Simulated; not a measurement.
Single-point calculation, with input and output: CsCdBr₃

- system: CsCdBr₃ (10 atoms in the cell)
- method: DFT, PBE, plane waves, PAW, no spin polarisation

The structure derives from an entry of the Crystallography Open Database. The geometry comes from this level: PBE. It belongs to a series of runs on one base structure; here: own cell.

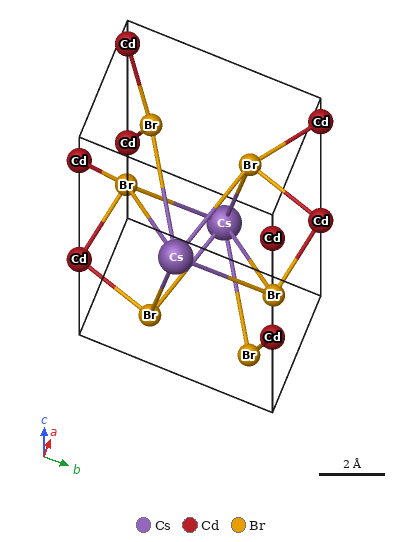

**Figure 1.** The structure as given in the input (ball-and-stick view of the cell of the calculation, seen at an oblique angle). An atom can appear more than once, as a periodic image.

Input:
```yaml
crystal:
  lattice:
    - [7.9059540834, 0.0, 0.0]
    - [-3.9529770417, 6.8467570774, 0.0]
    - [0.0, 0.0, 6.909225939]
  atoms:
    - { symbol: Cs, position: [0.3333333333, 0.6666666667, 0.6320708068] }
    - { symbol: Cs, position: [0.6666666667, 0.3333333333, 0.1320708068] }
    - { symbol: Cd, position: [0.0, 0.0, 0.3815512303] }
    - { symbol: Cd, position: [0.0, 0.0, 0.8815512303] }
    - { symbol: Br, position: [0.324922301, 0.1624611505, 0.631559321] }
    - { symbol: Br, position: [0.1624611505, 0.324922301, 0.131559321] }
    - { symbol: Br, position: [0.8375388495, 0.1624611505, 0.631559321] }
    - { symbol: Br, position: [0.675077699, 0.8375388495, 0.131559321] }
    - { symbol: Br, position: [0.8375388495, 0.675077699, 0.631559321] }
    - { symbol: Br, position: [0.1624611505, 0.8375388495, 0.131559321] }
kpoints:
  mp_grid: { grid: [6, 6, 6] }
hamiltonian:
  xc: pbe
scf:
  occupations: { method: fixed }
  n_extra_bands: 6
output:
  forces: true
  stress: true
  eigenvalues: true
```

Run as:
```bash
dft run input.yaml --threads 2 --pin off --max-ram 3686MiB --backend cpu --events-out ev --progress --plain --runs-dir out
```

The program's output:
```
scf.n_extra_bands = 6 over 50 filled bands (N_el = 100.0): the run solves 56 bands
Engine: dft, aarch64-unknown-linux-gnu
Pseudopotentials: kind: paw
Pseudopotential: Cs, paw, valence charge 9, recommended cutoff 420 eV (normal), Cs.paw
Pseudopotential: Cd, paw, valence charge 20, recommended cutoff 420 eV (normal), Cd.paw
Pseudopotential: Br, paw, valence charge 7, recommended cutoff 420 eV (normal), Br.paw
Functional definition: PBE
  parameter kappa = 0.804
  parameter beta = 0.06672455060314922
  exchange = pbe_x(kappa = kappa, mu = beta*pi^2/3)
  correlation = pbe_c(beta = beta)
Crystal: 10 atoms, lattice volume = 373.997 Å³
Basis set: ecut = 420 eV, 7313 PW (Γ), exchange–correlation on 108×108×96 points (8 copies of the dense FFT grid, shifted against one another)
Bands: 56, of which v1, the nominal top of the filled ones, is band 50 counted from 1 (49 counted from 0)
Symmetry: 12 space group operations
Space group: P63mc (ITA 186), of the structure as read, at distance tolerance 7.2e-5 Å
k-points: 28 of 216 (time reversal used)
Non-local potential: Cs, projectors of the file, l = 0: 3, l = 1: 2, l = 2: 2, l = 3: 2
Non-local potential: Cd, projectors of the file, l = 0: 3, l = 1: 2, l = 2: 2, l = 3: 1
Non-local potential: Br, projectors of the file, l = 0: 2, l = 1: 2, l = 2: 2
PAW form: soft (Blöchl's): semilocal exchange-correlation on the pseudo side does not see the compensation charge
PAW one-centre angular grid: Cs, 194 points (default); XC on 64 Gauss nodes
PAW one-centre angular grid: Cd, 590 points (default); XC on 64 Gauss nodes
PAW one-centre angular grid: Br, 110 points (default); XC on 64 Gauss nodes
Initial density: superposition of atomic densities (neutral atoms: chi_scale 0, normalization atom), corrected by the library's trained network
Initial wavefunctions: pseudopotential atomic-orbital guess
Functional: x = pbe(κ = 0.804, μ = 0.2195149727645171), c = pbe(β = 0.06672455060314922)
SCF iter   1: F=—  HF=-44562.389386 eV  |F-HF|=—  |Δ(HF+E_count)|=         —  Δρ=3.92e-4  dr2=6.53e-4  ethr=1.77e-3  ⟨swp⟩=6.5  Hψ=6038  notcnv=0  defer=112
preconditioner: auto → Resta (q_TF=auto, 2.190 Å⁻¹)  ε∞=3.6  [insulator: Δε(μ)=2.926 eV  Ē_g=10.586 eV  n_scr=70 (ndim 8)  ℏωp=17.2 eV  f_vac=0.076  ε∞_Penn≈3.6]
SCF iter   2: F=—  HF=-44562.389880 eV  |F-HF|=—  |Δ(HF+E_count)|=   4.94e-4  Δρ=2.22e-4  dr2=1.36e-4  ethr=6.53e-7  ⟨swp⟩=3.6  Hψ=4583  notcnv=0  defer=112
SCF iter   3: F=—  HF=-44562.390084 eV  |F-HF|=—  |Δ(HF+E_count)|=   2.04e-4  Δρ=1.03e-4  dr2=3.54e-5  ethr=1.36e-7  ⟨swp⟩=2.3  Hψ=2576  notcnv=0  defer=112
SCF iter   4: F=—  HF=-44562.390400 eV  |F-HF|=—  |Δ(HF+E_count)|=   3.16e-4  Δρ=1.64e-5  dr2=1.42e-6  ethr=3.54e-8  ⟨swp⟩=2.1  Hψ=2702  notcnv=0  defer=112
SCF iter   5: F=—  HF=-44562.390401 eV  |F-HF|=—  |Δ(HF+E_count)|=   8.05e-7  Δρ=5.81e-6  dr2=1.41e-7  ethr=1.42e-9  ⟨swp⟩=2.0  Hψ=2478  notcnv=0  defer=112
SCF iter   6: F=-44562.390401 eV  HF=-44562.390401 eV  |F-HF|=6.74e-9  |Δ(HF+E_count)|=   2.63e-8  Δρ=2.86e-6  dr2=2.37e-8  ethr=1.00e-10  ⟨swp⟩=18.2  Hψ=9579  notcnv=0
SCF 1 converged in 6 iterations: F = -44562.390401 eV  dr2 = 2.37e-8
  greatest PAW one-centre occupation: 1.000 electrons in one spin orbital (limit 2), on the Cd atom at site 3 (counted from 0), in its partial waves of l = 0
```

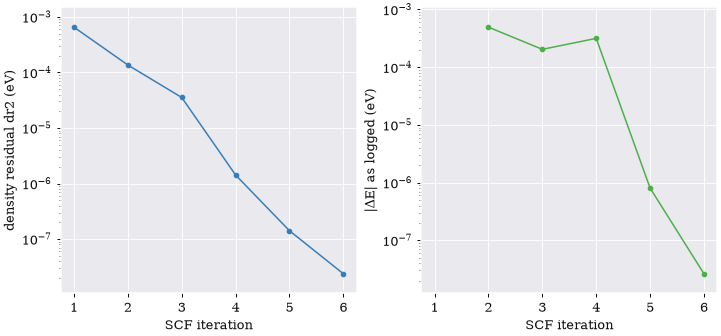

**Figure 2.** Convergence of the self-consistent field: density residual dr2 and size of the energy change against the SCF iteration. The residual falls at every step.

```
SCF converged after 6 iterations
Free energy (F): -44562.390401 eV
Harris-Foulkes:  -44562.390401 eV  (|F-HF|=6.74e-9)
Internal energy: -44562.390401 eV  (E = F + TS)
E sigma→0 (E₀):  -44562.390401 eV
Fermi energy:    2.719812 eV
--- Per-component energies (eV) ---
  E_band       = -1371.200731
  E_kinetic    = 2091.999843
  E_local      = -13306.826668  (includes V_loc(G=0)·N_el)
  E_nonlocal   = 551.718748
  E_hartree    = 5901.846719
  E_xc         = -2287.301624
  E_vxc        = -1315.052807  (∫ρ·V_xc dr)
  E_paw        = -31783.232892  (= ΣΔE_a)
  E_vpaw       = -1196.720706  (= ΣTr[D̂ρ^β])
  E_aug_tail   = 0.000025  (compensation charges beyond the density's cutoff)
  E_ewald      = -5730.594553
  E_smearing   = -0.000000  (= −TS)
  E_closure    = 0.000000  (closes the sum)
  Σ components = -44562.390401   (vs F -44562.390401, Δ=0.00e0)
--- Forces (eV/Å), atoms counted from 1 ---
  atom   1  Cs    -0.00000000     0.00000000    -0.00026896
  atom   2  Cs     0.00000000    -0.00000000    -0.00026896
  atom   3  Cd    -0.00000000     0.00000000     0.00047956
  atom   4  Cd     0.00000000    -0.00000000     0.00047956
  atom   5  Br     0.00026910     0.00015537    -0.00007029
  atom   6  Br    -0.00000000     0.00031073    -0.00007029
  atom   7  Br    -0.00026910     0.00015537    -0.00007029
  atom   8  Br    -0.00026910    -0.00015537    -0.00007029
  atom   9  Br     0.00000000    -0.00031073    -0.00007029
  atom  10  Br     0.00026910    -0.00015537    -0.00007029
  max |Σ_I F_I| component: 5.31e-7 eV/Å
--- Stress (GPa, compression-positive) ---
       -0.011153       0.000000      -0.000000
        0.000000      -0.011153       0.000000
       -0.000000       0.000000       0.011666
  P = ⅓ Tr σ = -0.0035 GPa (-0.035 kbar)
--- Band table (eV; the first three rows and the last of 28) ---
  k-point 0: bands = ["-98.0807", "-98.0805", "-59.1694", "-59.1647", "-59.1566", "-59.1566", "-59.1563", "-59.1563", "-17.1879", "-17.1837", "-10.6148", "-10.3158", "-10.2365", "-10.2365", "-10.2080", "-10.2080", "-4.3535", "-4.2219", "-4.2219", "-4.1532", "-4.1532", "-4.0674", "-4.0192", "-4.0192", "-3.9925", "-3.9910", "-3.9910", "-3.9573", "-3.9573", "-3.9464", "-3.9464", "-3.8410", "-0.9245", "-0.2979", "0.0621", "0.9547", "0.9547", "1.1234", "1.1234", "1.5313", "1.5313", "2.0862", "2.1587", "2.2902", "2.2902", "2.3484", "2.3484", "2.5906", "2.7198", "2.7198", "5.6423", "6.2427", "8.0729", "8.3735", "8.7297", "8.7297"]
  k-point 1: bands = ["-98.0807", "-98.0805", "-59.1691", "-59.1650", "-59.1566", "-59.1566", "-59.1563", "-59.1563", "-17.1876", "-17.1839", "-10.5963", "-10.3376", "-10.2344", "-10.2344", "-10.2097", "-10.2097", "-4.3204", "-4.2059", "-4.2059", "-4.1500", "-4.1500", "-4.0603", "-4.0335", "-4.0335", "-4.0026", "-4.0026", "-3.9934", "-3.9560", "-3.9560", "-3.9488", "-3.9488", "-3.8701", "-0.9056", "-0.4999", "0.3376", "0.9350", "0.9350", "1.0809", "1.0809", "1.6353", "1.6353", "1.9123", "2.1852", "2.3154", "2.3154", "2.3590", "2.3590", "2.5589", "2.6872", "2.6872", "5.8409", "6.1642", "8.2569", "8.3039", "8.3039", "8.3340"]
  k-point 2: bands = ["-98.0806", "-98.0805", "-59.1682", "-59.1659", "-59.1565", "-59.1565", "-59.1564", "-59.1564", "-17.1867", "-17.1846", "-10.5449", "-10.3957", "-10.2288", "-10.2288", "-10.2145", "-10.2145", "-4.2303", "-4.1626", "-4.1626", "-4.1372", "-4.1372", "-4.0680", "-4.0680", "-4.0540", "-4.0413", "-4.0413", "-3.9952", "-3.9530", "-3.9530", "-3.9500", "-3.9500", "-3.9450", "-0.8616", "-0.7004", "0.7389", "0.9154", "0.9154", "0.9972", "0.9972", "1.5341", "1.8780", "1.8780", "2.2592", "2.3007", "2.3007", "2.4055", "2.4055", "2.4746", "2.6031", "2.6031", "6.1199", "6.1745", "8.1026", "8.1026", "8.2132", "8.4240"]
  k-point 27: bands = ["-98.0806", "-98.0806", "-59.1670", "-59.1670", "-59.1565", "-59.1565", "-59.1565", "-59.1565", "-17.1854", "-17.1854", "-10.4098", "-10.4098", "-10.2973", "-10.2973", "-10.2211", "-10.2211", "-4.1679", "-4.1679", "-4.1171", "-4.1171", "-4.1001", "-4.1001", "-4.0579", "-4.0579", "-4.0231", "-4.0231", "-3.9757", "-3.9757", "-3.9740", "-3.9740", "-3.9367", "-3.9367", "-0.5681", "-0.5681", "0.8631", "0.8631", "0.8706", "0.8706", "1.3612", "1.3612", "1.9005", "1.9005", "1.9307", "1.9307", "2.0234", "2.0234", "2.2570", "2.2570", "2.3430", "2.3430", "6.7785", "6.7785", "9.1302", "9.1302", "9.1476", "9.1477"]
```

Summary:

- outcome: converged
- space group (tolerance 0.01 Å): P6₃/mmc (194)
- electrons treated: 100
- free energy: −44562.3904 eV
- Fermi energy: 2.720 eV
- gap on the k-point mesh: 2.92 eV
- pressure: 0.00 GPa
- largest force (length of the vector): under 0.001 eV/Å
- hardware: 2 threads of Arm Neoverse V1, 24 GiB of memory available, shared host
- wall time: 26 s (CPU time 52 s)
- peak memory: 0.8 GiB
